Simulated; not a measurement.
# CH6BSb: one molecule under many settings, part 2 of 2

Gaussian basis; the settings change from run to run. The steps go on from the part before.

### Step 7. r2SCAN0/def2-TZVPP

Options: coordinates scaled by 1.05.

in.yaml reads:

```yaml
crystal:
  periodic: [false, false, false]
  atoms:
    - {symbol: C, position_ang: [-0.731372, 1.025487, -0.630481]}
    - {symbol: B, position_ang: [0.405489, -0.138786, -0.574386]}
    - {symbol: Sb, position_ang: [1.486009, -0.805384, 1.389870]}
    - {symbol: H, position_ang: [-1.719655, 0.471728, -0.865750]}
    - {symbol: H, position_ang: [-0.579237, 1.745767, -1.513550]}
    - {symbol: H, position_ang: [-0.899509, 1.622551, 0.332187]}
    - {symbol: H, position_ang: [0.790351, -0.686165, -1.640265]}
    - {symbol: H, position_ang: [1.320867, -2.556769, 1.070120]}
    - {symbol: H, position_ang: [0.019983, -0.727045, 2.414195]}
basis:
  gaussian: {orbitals: def2-TZVPP}
hamiltonian: {xc: {name: r2SCAN0}}
output: {forces: true}
```

Started as:

```sh
$ dft run in.yaml --threads 2 --pin off --events-out ev --progress --plain --max-ram 4352MiB
```

Standard output, shortened:

```text
Functional definition: r2SCAN0
  name "r2SCAN0"
  cite "Bursch, Neugebauer, Ehlert & Grimme, J. Chem. Phys. 156, 134105 (2022) doi:10.1063/5.0086040"
  cite "Furness, Kaplan, Ning, Perdew & Sun, J. Phys. Chem. Lett. 11, 8208 (2020) doi:10.1021/acs.jpclett.0c02405"
  cite "Furness, Kaplan, Ning, Perdew & Sun, J. Phys. Chem. Lett. 11, 9248 (2020) doi:10.1021/acs.jpclett.0c03077"
  parent r2scan
[...]
1144 factors; their error is unknown
[...]
mean field -8348.65642615 eV, -306.8074647385 hartree, gradient 6.7e-5 eV, S^2 0.000000; 0 other end points of the search recorded, 0 dependent functions left out
[...]
reference -8348.65643754 eV, -306.8074651572 hartree; 20, 20 occupied and 176, 176 virtual orbitals, 1144 factors
Total energy: -8348.65643754 eV, -306.8074651572 hartree
Atom 0 at    -0.731372     1.025487    -0.630481 Å, force    -0.268851    -0.114397    -0.139483 eV/Å
Atom 1 at     0.405489    -0.138786    -0.574386 Å, force    -0.394235     0.384840    -0.352718 eV/Å
Atom 2 at     1.486009    -0.805384     1.389870 Å, force    -1.387434    -0.678402    -0.362025 eV/Å
Atom 3 at    -1.719655     0.471728    -0.865750 Å, force     1.459029     0.811299     0.362309 eV/Å
Atom 4 at    -0.579237     1.745767    -1.513550 Å, force    -0.196077    -1.101365     1.353427 eV/Å
Atom 5 at    -0.899509     1.622551     0.332187 Å, force     0.294117    -0.946831    -1.494478 eV/Å
Atom 6 at     0.790351    -0.686165    -1.640265 Å, force    -0.429649     0.604341     1.153468 eV/Å
Atom 7 at     1.320867    -2.556769     1.070120 Å, force     0.034922     1.118369     0.173497 eV/Å
Atom 8 at     0.019983    -0.727045     2.414195 Å, force     0.888177    -0.077854    -0.693998 eV/Å
Dipole moment:    -0.109332     0.163479    -0.144574 e Å
```

Wall time 6.5 s (2 threads of Arm Neoverse V1, shared host); peak memory 0.41 GiB.

Largest force 1.793 eV/Å, dipole 1.17 D.

### Step 8. BHLYP/def2-SVPD

This run has atoms shaken by 0.03 Å.

in.yaml reads:

```yaml
crystal:
  periodic: [false, false, false]
  atoms:
    - {symbol: C, position_ang: [-0.702568, 0.981792, -0.592994]}
    - {symbol: B, position_ang: [0.399863, -0.117368, -0.553534]}
    - {symbol: Sb, position_ang: [1.401381, -0.716632, 1.305628]}
    - {symbol: H, position_ang: [-1.641614, 0.422220, -0.822281]}
    - {symbol: H, position_ang: [-0.541047, 1.661997, -1.474908]}
    - {symbol: H, position_ang: [-0.887114, 1.588626, 0.306987]}
    - {symbol: H, position_ang: [0.758000, -0.684860, -1.558302]}
    - {symbol: H, position_ang: [1.221156, -2.423450, 0.974231]}
    - {symbol: H, position_ang: [-0.003653, -0.720888, 2.289539]}
basis:
  gaussian: {orbitals: def2-SVPD}
hamiltonian: {xc: {name: BHLYP}}
output: {forces: true}
```

Launched as before.

Standard output, shortened:

```text
Functional definition: BHLYP
  name "BHLYP"
  cite "Becke, J. Chem. Phys. 98, 1372 (1993) doi:10.1063/1.464304"
  cite "Becke, Phys. Rev. A 38, 3098 (1988) doi:10.1103/PhysRevA.38.3098"
  cite "Lee, Yang & Parr, Phys. Rev. B 37, 785 (1988) doi:10.1103/PhysRevB.37.785"
[...]
1290 factors; integrals over basis functions are off by at most 9.9e-4 eV
[...]
mean field -8343.59189114 eV, -306.6213465099 hartree, gradient 6.9e-5 eV, S^2 0.000000; 0 other end points of the search recorded, 0 dependent functions left out
[...]
reference -8343.59207403 eV, -306.6213532308 hartree; 20, 20 occupied and 100, 100 virtual orbitals, 1290 factors
Total energy: -8343.59207403 eV, -306.6213532308 hartree
Atom 0 at    -0.702568     0.981792    -0.592994 Å, force    -0.238729     0.404096    -0.929835 eV/Å
Atom 1 at     0.399863    -0.117368    -0.553534 Å, force    -0.308684     0.076128    -0.256957 eV/Å
Atom 2 at     1.401381    -0.716632     1.305628 Å, force     0.062802    -0.972298     0.498049 eV/Å
Atom 3 at    -1.641614     0.422220    -0.822281 Å, force     0.389312     0.324463     0.079462 eV/Å
Atom 4 at    -0.541047     1.661997    -1.474908 Å, force    -0.257863    -0.504741     0.735309 eV/Å
Atom 5 at    -0.887114     1.588626     0.306987 Å, force     0.159903    -0.293565    -0.252694 eV/Å
Atom 6 at     0.758000    -0.684860    -1.558302 Å, force    -0.124770     0.244592     0.129930 eV/Å
Atom 7 at     1.221156    -2.423450     0.974231 Å, force     0.184082     0.589346     0.115365 eV/Å
Atom 8 at    -0.003653    -0.720888     2.289539 Å, force     0.133947     0.131980    -0.118629 eV/Å
Dipole moment:    -0.130188     0.171344    -0.152948 e Å
```

It took 3.2 s on 2 threads of Arm Neoverse V1, shared host; peak memory 0.25 GiB.

Largest force 1.094 eV/Å, dipole 1.27 D.

### Step 9. BLYP/x2c-TZVPPall

Options: charge +1, multiplicity 2, D4 dispersion.

in.yaml reads:

```yaml
crystal:
  periodic: [false, false, false]
  atoms:
    - {symbol: C, position_ang: [-0.696545, 0.976654, -0.600458]}
    - {symbol: B, position_ang: [0.386180, -0.132177, -0.547035]}
    - {symbol: Sb, position_ang: [1.415246, -0.767032, 1.323686]}
    - {symbol: H, position_ang: [-1.637767, 0.449265, -0.824524]}
    - {symbol: H, position_ang: [-0.551655, 1.662636, -1.441476]}
    - {symbol: H, position_ang: [-0.856675, 1.545286, 0.316368]}
    - {symbol: H, position_ang: [0.752715, -0.653490, -1.562157]}
    - {symbol: H, position_ang: [1.257968, -2.435018, 1.019162]}
    - {symbol: H, position_ang: [0.019032, -0.692423, 2.299233]}
basis:
  gaussian: {orbitals: x2c-TZVPPall}
total_charge: 1
magnetization: {spin_polarized: true, initial_magnetization: 1}
hamiltonian: {xc: {name: BLYP}, dispersion: d4}
output: {forces: true}
```

The command is unchanged.

Standard output, shortened:

```text
Functional definition: BLYP
  name "BLYP"
  cite "Becke, Phys. Rev. A 38, 3098 (1988) doi:10.1103/PhysRevA.38.3098"
  cite "Lee, Yang & Parr, Phys. Rev. B 37, 785 (1988) doi:10.1103/PhysRevB.37.785"
[...]
1187 factors; their error is unknown
[...]
mean field -178161.89814477 eV, -6547.3289943482 hartree, gradient 8.7e-6 eV, S^2 0.752575; 1 other end points of the search recorded, 0 dependent functions left out
[...]
reference -178161.89849102 eV, -6547.3290070727 hartree; 34, 33 occupied and 172, 173 virtual orbitals, 1187 factors
Total energy: -178162.19457572 eV, -6547.3398879850 hartree
Relativity: scalar
Atom 0 at    -0.696545     0.976654    -0.600458 Å, force     0.309356    -0.836542     1.056690 eV/Å
Atom 1 at     0.386180    -0.132177    -0.547035 Å, force    -0.742541     1.784692    -2.269399 eV/Å
Atom 2 at     1.415246    -0.767032     1.323686 Å, force    -0.191752    -0.488005     0.413370 eV/Å
Atom 3 at    -1.637767     0.449265    -0.824524 Å, force    -0.208429    -0.124172    -0.031127 eV/Å
Atom 4 at    -0.551655     1.662636    -1.441476 Å, force     0.327977     0.104974    -0.259057 eV/Å
Atom 5 at    -0.856675     1.545286     0.316368 Å, force    -0.154487     0.259179     0.066877 eV/Å
Atom 6 at     0.752715    -0.653490    -1.562157 Å, force     0.280753    -0.531163     0.434240 eV/Å
Atom 7 at     1.257968    -2.435018     1.019162 Å, force     0.296172    -0.244918     0.180455 eV/Å
Atom 8 at     0.019032    -0.692423     2.299233 Å, force     0.082951     0.075954     0.407951 eV/Å
Dipole moment:    -0.227699     0.189675    -0.289746 e Å
```

Wall time 7.5 s (2 threads of Arm Neoverse V1, shared host); peak memory 0.31 GiB.

Largest force 2.981 eV/Å, ⟨S²⟩ 0.753.

### Step 10. r2SCANh/def2-TZVPD

Edit in.yaml of step 9 so:

```diff
@@ -13,6 +13,4 @@
 basis:
-  gaussian: {orbitals: x2c-TZVPPall}
-total_charge: 1
-magnetization: {spin_polarized: true, initial_magnetization: 1}
-hamiltonian: {xc: {name: BLYP}, dispersion: d4}
+  gaussian: {orbitals: def2-TZVPD}
+hamiltonian: {xc: {name: r2SCANh}}
 output: {forces: true}
```

Same command.

Standard output, shortened:

```text
Functional definition: r2SCANh
  name "r2SCANh"
  cite "Bursch, Neugebauer, Ehlert & Grimme, J. Chem. Phys. 156, 134105 (2022) doi:10.1063/5.0086040"
  cite "Furness, Kaplan, Ning, Perdew & Sun, J. Phys. Chem. Lett. 11, 8208 (2020) doi:10.1021/acs.jpclett.0c02405"
  cite "Furness, Kaplan, Ning, Perdew & Sun, J. Phys. Chem. Lett. 11, 9248 (2020) doi:10.1021/acs.jpclett.0c03077"
  parent r2scan
[...]
1073 factors; their error is unknown
[...]
mean field -8349.62511576 eV, -306.8430634250 hartree, gradient 3.1e-5 eV, S^2 0.000000; 0 other end points of the search recorded, 0 dependent functions left out
[...]
reference -8349.62512974 eV, -306.8430639388 hartree; 20, 20 occupied and 164, 164 virtual orbitals, 1073 factors
Total energy: -8349.62512974 eV, -306.8430639388 hartree
Atom 0 at    -0.696545     0.976654    -0.600458 Å, force    -0.005550     0.013015     0.010547 eV/Å
Atom 1 at     0.386180    -0.132177    -0.547035 Å, force    -0.011760    -0.015816    -0.047384 eV/Å
Atom 2 at     1.415246    -0.767032     1.323686 Å, force    -0.022310    -0.034938     0.026663 eV/Å
Atom 3 at    -1.637767     0.449265    -0.824524 Å, force     0.046279     0.034593     0.007145 eV/Å
Atom 4 at    -0.551655     1.662636    -1.441476 Å, force    -0.019759    -0.032312     0.040017 eV/Å
Atom 5 at    -0.856675     1.545286     0.316368 Å, force    -0.001309    -0.026606    -0.052541 eV/Å
Atom 6 at     0.752715    -0.653490    -1.562157 Å, force    -0.013987     0.022173     0.038464 eV/Å
Atom 7 at     1.257968    -2.435018     1.019162 Å, force    -0.001864     0.044470     0.006319 eV/Å
Atom 8 at     0.019032    -0.692423     2.299233 Å, force     0.030259    -0.004579    -0.029230 eV/Å
Dipole moment:    -0.147598     0.143815    -0.134394 e Å
```

Wall time 7 s (2 threads of Arm Neoverse V1, shared host); peak memory 0.41 GiB.

Largest force 0.059 eV/Å, dipole 1.18 D.

### Step 11. All runs side by side

```csv
level,charge,multiplicity,geometry,functions,energy (eV),time
BHLYP/def2-mTZVP,0,3,relaxed,92,-8342.725,11 s
B3LYP5/def2-TZVPD,0,1,relaxed,184,-8347.304,4.9 s
RPA/x2c-TZVPPall,0,3,relaxed,206,-178098.033,20 s
CAM-B3LYP/ANO-RCC-VTZP,0,1,relaxed,212,-178170.548,13 s
RPA/def2-SVP,0,1,relaxed,84,-8322.074,2.4 s
r2SCAN0/def2-TZVPP,0,1,scaled,196,-8348.656,6.5 s
BHLYP/def2-SVPD,0,1,shaken,120,-8343.592,3.2 s
BLYP/x2c-TZVPPall,1,2,relaxed,206,-178162.195,7.5 s
r2SCANh/def2-TZVPD,0,1,relaxed,184,-8349.625,7 s
```

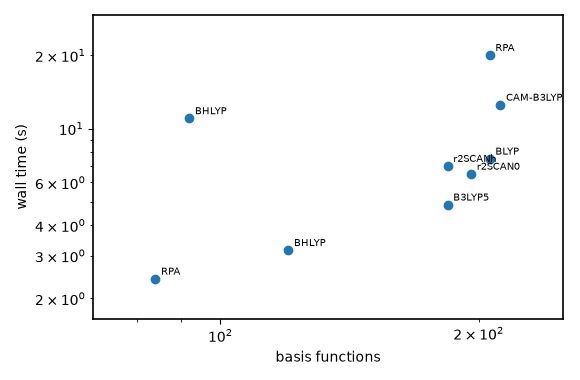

Wall time against the number of basis functions (shared host).

### Step 12. What came out

This closing draws on all 2 parts.

```
                                         quantity                   value
                                             runs                       9
                                         quickest     RPA/def2-SVP, 2.4 s
                                          slowest  RPA/x2c-TZVPPall, 20 s
spread of total energies, same state and geometry             169848.5 eV
                  dipole, same state and geometry          1.11 to 1.18 D
```

**Reading.** Run time spans a factor of 8, from RPA/def2-SVP to RPA/x2c-TZVPPall. The jobs differ in tasks and options as well as level. The totals spread over 169848 eV; they can't be compared across methods or bases. Some of these runs are scalar-relativistic and others not, which shifts the totals of all-electron atoms past neon by eV; core potentials, where a basis has them, take the core out of the total altogether. At the PBE0-D4/def2-TZVP geometry and in the same state, runs without warnings or point charges leave forces up to 0.24 eV/Å (B3LYP5/def2-TZVPD), against 1.8 eV/Å where the atoms were moved.
